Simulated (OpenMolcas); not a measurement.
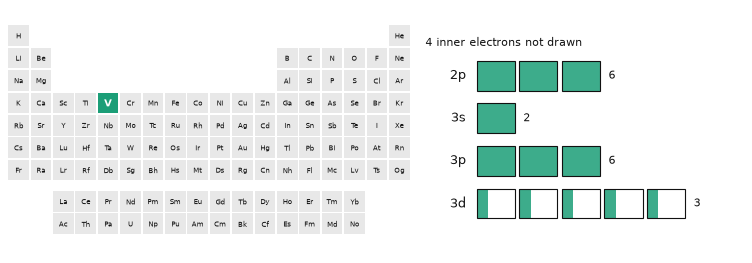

Left, the place of vanadium in the periodic table; right, the outer shells of the leading configuration of the lowest level: a box for each of the 2l + 1 orbitals, shaded by the share of the shell that is filled, with the electron count at the right.

Multiconfigurational calculation: V²⁺ (part 1 of 2)

System: V²⁺, among 6 point charges of −1.76 e at 1.78 Å, octahedron (Oh), whose field is part of the energies.
Method: state-averaged CASSCF, active space 3 electrons in the shell 3d, basis ANO-RCC-VDZP, DKH2 scalar Hamiltonian, spin-orbit coupling by RASSI with atomic mean-field integrals (OpenMolcas).

**Input**
```
&GATEWAY
Coord
1

V 0.0 0.0 0.0
Basis=ANO-RCC-VDZP
Group=XYZ
NoMove
AngMom=0.0 0.0 0.0
AMFI
XField
3 Angstrom 0
1.780000 0.000000 0.000000 -1.760000
0.000000 1.780000 0.000000 -1.760000
0.000000 0.000000 1.780000 -1.760000
&SEWARD
&RASSCF
FileOrb=start.orb
Symmetry=1
Spin=4
nActEl=3 0 0
Inactive=3 6
Ras2=5 0
CIRoot=10 10 1
SDav=10
CIMx=300
Iter=120 100
PrWF=0.3
OrbListing=Nothing
MaxOrb=0
SupSym
1
10 4 5 6 7 8 11 12 13 14 15
0
>>> COPY $Project.JobIph JOB001
&RASSCF
FileOrb=start.orb
Symmetry=1
Spin=2
nActEl=3 0 0
Inactive=3 6
Ras2=5 0
CIRoot=40 40 1
SDav=40
CIMx=300
Iter=120 100
PrWF=0.3
OrbListing=Nothing
MaxOrb=0
SupSym
1
10 4 5 6 7 8 11 12 13 14 15
0
>>> COPY $Project.JobIph JOB002
&RASSI
NrOfJobIphs=2 10 40
1 2 3 4 5 6 7 8 9 10
1 2 3 4 5 6 7 8 9 10 11 12 13 14 15 16 17 18 19 20 21 22 23 24 25 26 27
28 29 30 31 32 33 34 35 36 37 38 39 40
IphNames
JOB001
JOB002
EJob
SpinOrbit
DIPRint=1.0
SOCoupling=1000.0
Subsets=2
Property=9
'ANGMOM' 1 'ANGMOM' 2 'ANGMOM' 3 'MLTPL  1' 1 'MLTPL  1' 2 'MLTPL  1' 3
'AMFI' 1 'AMFI' 2 'AMFI' 3
SOProperty=3
'ANGMOM' 1 'ANGMOM' 2 'ANGMOM' 3
```

The file start.orb holds starting orbitals from an earlier step. A driver script formed the levels outside the program, from RASSI's spin-orbit matrix and the active-space energies, averaged over the components of each term or state.

Run as:
```bash
OMP_NUM_THREADS=1 MOLCAS_MEM=1689 MOLCAS_PROJECT=a pymolcas a.inp > a.log  # once for each step of the input, in one work folder
```

**Log (extracts)**
```
--- SEWARD ---
Basis set label: V.ANO-RCC...5S4P2D1F.

      Electronic valence basis set:
      ------------------
      Associated Effective Charge  23.000000 au
      Associated Actual Charge     23.000000 au
      Nuclear Model: Point charge

      Shell  nPrim  nBasis  Cartesian Spherical Contaminant
         s      21       5        X
         p      15       4        X
         d      10       2                 X
         f       6       1                 X
                  Relativistic Douglas-Kroll-Hess integrals:
                    - DKH order of Hamiltonian: 2
                    - DKH order of Properties : 0
                  Atomic mean-field integrals
--- RASSCF ---
Wave function specifications:
      -----------------------------

      Number of closed shell electrons          18
      Number of electrons in active shells       3
      Max number of holes in RAS1 space          0
      Max nr of electrons in RAS3 space          0
      Number of inactive orbitals                9
      Number of active orbitals                  5
      Number of secondary orbitals              20
      Spin quantum number                      1.5
      State symmetry                             1
Orbital specifications:
      -----------------------

      Symmetry species                           1   2
                                                ag  au
      Frozen orbitals                            0   0
      Inactive orbitals                          3   6
      Active orbitals                            5   0
      RAS1 orbitals                              0   0
      RAS2 orbitals                              5   0
      RAS3 orbitals                              0   0
      Secondary orbitals                         7  13
      Deleted orbitals                           0   0
      Number of basis functions                 15  19
      Number of CSFs                            10
      Number of root(s) required                10
      Iter CI   SX   CI       RASSCF       Energy    max ROT     max BLB   max BLB  Level Ln srch  Step   QN
          iter iter root      energy       change     param      element    value   shift minimum  type update
 Nr of preliminary CI iterations:   1
        1   1    6    0  -953.68352126    0.00E+00  -1.75E-01*   6  12 2 -1.25E-01*  0.09   0.00    SX    NO
        2   1    6    0  -953.71174819   -2.82E-02*  8.88E-02    4  10 2  7.73E-02*  0.17   0.00    SX    NO
        3   1    6    0  -953.71661021   -4.86E-03* -4.17E-02    5  11 2 -5.56E-02*  0.09   0.00    SX    NO
        4   1    6    0  -953.71798073   -1.37E-03*  3.46E-02    4  10 2  3.69E-02*  0.13   0.00    SX    NO
        5   1    5    0  -953.71872519   -7.44E-04* -1.34E-02    6  12 2 -2.71E-02*  0.10   0.59    LS   YES
        6   1    5    0  -953.71943122   -7.06E-04* -9.48E-04    6  12 2 -2.15E-03*  0.11   1.06    QN   YES
        7   1    4    0  -953.71943461   -3.38E-06*  1.84E-04    5  11 2 -2.14E-04*  0.11   1.10    QN   YES
        8   1    4    0  -953.71943470   -8.87E-08*  4.45E-05    6   9 2  1.70E-05   0.11   1.16    QN   YES
        9   1    3    0  -953.71943470   -2.74E-09   2.35E-06    6  12 2  1.60E-06   0.11   1.03    QN   YES
      Convergence after  9 iterations
       10   1    3    0  -953.71943470   -8.64E-12   2.35E-06    6  12 2  1.27E-07   0.11   1.03    QN   YES
      Natural orbitals and occupation numbers for root  1
      sym 1:   1.000000   1.000000  -0.000000   1.000000   0.000000
      Natural orbitals and occupation numbers for root  2
      sym 1:   1.000000   0.145118   0.145118   0.854882   0.854882
      Natural orbitals and occupation numbers for root  3
      sym 1:   0.141866   0.858134   1.000000   0.858134   0.141866
::    RASSCF root number  1 Total energy:   -953.80676601
::    RASSCF root number  2 Total energy:   -953.75228186
::    RASSCF root number  3 Total energy:   -953.75228186
::    RASSCF root number  4 Total energy:   -953.75228186
::    RASSCF root number  5 Total energy:   -953.71579399
::    RASSCF root number  6 Total energy:   -953.71579399
::    RASSCF root number  7 Total energy:   -953.71579399
::    RASSCF root number  8 Total energy:   -953.66111782
::    RASSCF root number  9 Total energy:   -953.66111782
::    RASSCF root number 10 Total energy:   -953.66111782
--- RASSCF ---
Wave function specifications:
      -----------------------------

      Number of closed shell electrons          18
      Number of electrons in active shells       3
      Max number of holes in RAS1 space          0
      Max nr of electrons in RAS3 space          0
      Number of inactive orbitals                9
      Number of active orbitals                  5
      Number of secondary orbitals              20
      Spin quantum number                      0.5
      State symmetry                             1
Orbital specifications:
      -----------------------

      Symmetry species                           1   2
                                                ag  au
      Frozen orbitals                            0   0
      Inactive orbitals                          3   6
      Active orbitals                            5   0
      RAS1 orbitals                              0   0
      RAS2 orbitals                              5   0
      RAS3 orbitals                              0   0
      Secondary orbitals                         7  13
      Deleted orbitals                           0   0
      Number of basis functions                 15  19
      Number of CSFs                            40
      Number of root(s) required                40
      Iter CI   SX   CI       RASSCF       Energy    max ROT     max BLB   max BLB  Level Ln srch  Step   QN
          iter iter root      energy       change     param      element    value   shift minimum  type update
 Nr of preliminary CI iterations:   1
        1   1    4    0  -953.62976014    0.00E+00  -2.76E-02    5  12 1 -8.38E-03*  0.08   0.00    SX    NO
        2   1    5    0  -953.63057011   -8.10E-04*  1.95E-02    4  10 2 -2.41E-02*  0.06   0.00    SX    NO
        3   1    5    0  -953.63070569   -1.36E-04*  1.80E-02    4  10 2  1.57E-02*  0.07   0.00    SX    NO
        4   1    5    0  -953.63079458   -8.89E-05* -1.49E-02    4  10 2 -1.43E-02*  0.06   0.00    SX    NO
        5   1    5    0  -953.63085375   -5.92E-05*  6.70E-03    4  10 2  1.20E-02*  0.07   0.54    LS   YES
        6   1    4    0  -953.63101429   -1.61E-04* -2.35E-04    4  10 2  2.15E-04*  0.06   1.03    QN   YES
        7   1    3    0  -953.63101443   -1.38E-07*  1.10E-05    4  10 2 -2.44E-05   0.06   1.02    QN   YES
        8   1    3    0  -953.63101443   -7.76E-10  -1.69E-06    4  10 2 -5.54E-06   0.06   1.22    QN   YES
      Convergence after  8 iterations
        9   1    3    0  -953.63101443   -2.85E-11  -1.69E-06    5   9 2  6.04E-08   0.06   1.22    QN   YES
      Natural orbitals and occupation numbers for root  1
      sym 1:   0.993180   0.958466   0.999751   0.040483   0.008120
      Natural orbitals and occupation numbers for root  2
      sym 1:   0.974418   1.009132   0.967847   0.008120   0.040483
      Natural orbitals and occupation numbers for root  3
      sym 1:   0.995911   0.965896   0.992990   0.014249   0.030953
::    RASSCF root number  1 Total energy:   -953.73930446
::    RASSCF root number  2 Total energy:   -953.73930446
::    RASSCF root number  3 Total energy:   -953.73556378
::    RASSCF root number  4 Total energy:   -953.73556378
::    RASSCF root number  5 Total energy:   -953.73556378
::    RASSCF root number  6 Total energy:   -953.71042000
::    RASSCF root number  7 Total energy:   -953.71042000
::    RASSCF root number  8 Total energy:   -953.71042000
::    RASSCF root number  9 Total energy:   -953.69635994
::    RASSCF root number 10 Total energy:   -953.68034353
::    RASSCF root number 11 Total energy:   -953.68034353
::    RASSCF root number 12 Total energy:   -953.68034353
::    RASSCF root number 13 Total energy:   -953.67868565
::    RASSCF root number 14 Total energy:   -953.67868565
::    RASSCF root number 15 Total energy:   -953.67868565
::    RASSCF root number 16 Total energy:   -953.67445639
::    RASSCF root number 17 Total energy:   -953.67445639
::    RASSCF root number 18 Total energy:   -953.64995753
::    RASSCF root number 19 Total energy:   -953.64995753
::    RASSCF root number 20 Total energy:   -953.64995753
::    RASSCF root number 21 Total energy:   -953.62310354
::    RASSCF root number 22 Total energy:   -953.62310354
::    RASSCF root number 23 Total energy:   -953.62310354
::    RASSCF root number 24 Total energy:   -953.61667092
::    RASSCF root number 25 Total energy:   -953.61142185
::    RASSCF root number 26 Total energy:   -953.61142185
::    RASSCF root number 27 Total energy:   -953.61142185
::    RASSCF root number 28 Total energy:   -953.59305185
::    RASSCF root number 29 Total energy:   -953.59305185
::    RASSCF root number 30 Total energy:   -953.59305185
```

(Continued in part 2.) Outcome of the run: converged.

The OpenMolcas run behind this took 11 s on one thread of Arm Neoverse V1. The host was shared, so the time is rough.
